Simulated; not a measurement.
# In on the Zn site in ZnO: how the atoms around it move

In on the Zn site in ZnO, a crystal with space group P6₃mc: charge state −1, in a supercell of 72 atoms. The atoms were relaxed with r²SCAN.

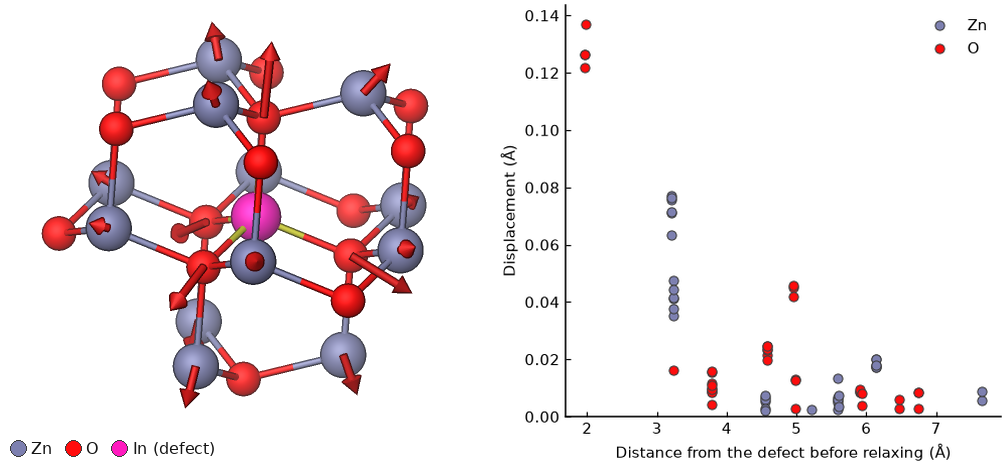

Left: the surroundings of the defect before relaxing, with arrows 11 times as long as the displacements. Right: how far each other atom moves.

The nearest neighbours of the In atom are four O. Their distance from it grows from 1.97 to 2.10 Å on average. The largest displacement of another atom is 0.14 Å; beyond 4.9 Å, half the shortest distance between a defect and its periodic image, no atom moves by more than 0.05 Å.

Run time: 2.6 min on 4 threads of Arm Neoverse V2, shared host (relaxation of atoms, r2SCAN, Zn35InO36, 72 atoms, charge -1, k-mesh 1×1×1, cutoff 500 eV).
